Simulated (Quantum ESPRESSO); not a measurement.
# Infrared and Raman spectrum of WN₂ from first principles

WN₂ (space group P6̄m2, No. 187), a = 2.874 Å and c = 3.869 Å. The modes were computed with LDA in Quantum ESPRESSO (a plane-wave cutoff of 980 eV and 9 × 9 × 6 k-points), at the computed lattice constants. Each line is drawn with a width of 10 cm⁻¹, chosen for the plot; the lines are those of transverse modes, and the longitudinal ones of polar modes lie higher.

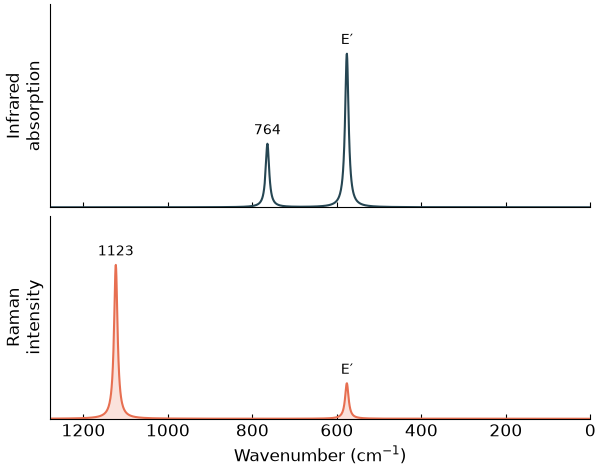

Of the 9 modes at the zone centre three are acoustic. The other 6 lie at four frequencies. The strongest infrared line is the E′ one at 576.4 cm⁻¹. The strongest Raman line is the one at 1123.3 cm⁻¹. The crystal lacks a centre of inversion, which lets a mode appear in both spectra: 576 cm⁻¹. The mode at 650 cm⁻¹ has next to no strength in either spectrum.

| frequency (cm⁻¹) | modes | infrared (strongest = 100) | Raman (strongest = 100) |
| --- | --- | --- | --- |
| 576.4 | 2 | 100 | 23 |
| 649.7 | 2 | 0 | 0 |
| 764.4 | 1 | 41 | 0 |
| 1123.3 | 1 | 0 | 100 |

The structure is taken as given: this run doesn't tell whether it is the form that the compound takes at room conditions.

Measured cost of this study's runs, whether or not they are used above (LDA, WN2, 3 atoms, k-mesh 9×9×6, cutoff 72 Ry), on shared hosts:

| program | run | hardware | wall time |
| --- | --- | --- | --- |
| Quantum ESPRESSO's pw.x | SCF | 8 MPI ranks of Arm Neoverse V1 | 5 s |
| Quantum ESPRESSO's ph.x | phonons by linear response | 8 MPI ranks of Arm Neoverse V1 | 4.4 min |
| Quantum ESPRESSO's dynmat.x | zone-centre modes, IR and Raman | 1 thread of Arm Neoverse V1 | 0.46 s |

Each time is that of one step. Some steps read the files of earlier runs, which need not all be listed here.

[This study's Quantum ESPRESSO runs used a patched development version (8.0dev).]
